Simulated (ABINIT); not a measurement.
# Band structure of KBr

KBr (space group Pm3̄m, No. 221), with a = 4.043 Å. The bands below were computed with LDA in ABINIT (a plane-wave cutoff of 871 eV). Dots are the computed points. Zero is the top of the valence band.

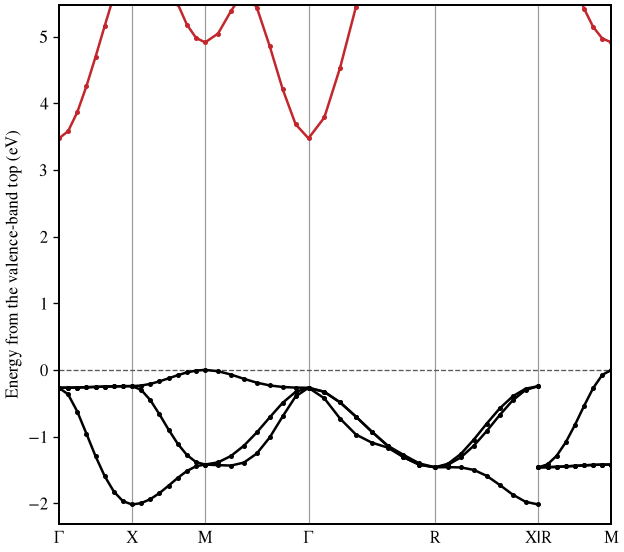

## Questions

1. Where on the path is the highest filled state?
2. Where does the lowest empty state lie?
3. Is the gap on this path direct, and how large is it?

## Answers

1. At M.
2. At Γ.
3. Indirect, 3.47 eV; the smallest vertical gap is 3.74 eV.

LDA as a rule gives too small a gap, so the measured one is probably larger. The run leaves out spin–orbit coupling, which splits some of these bands by up to a few tenths of an eV. KBr normally takes another structure (Fm3̄m).

Wall times in the study that this comes from, which may hold more runs than are used here (ABINIT, LDA, KBr, 2 atoms, cutoff 32 Ha), all on 4 MPI ranks of Arm Neoverse V2, shared host:

| run | k-mesh | wall time |
| --- | --- | --- |
| SCF | 6×6×6 | 7.5 s |
| bands | – | 13 s |

Each time is that of one step. Some steps read the files of earlier runs, which need not all be listed here.
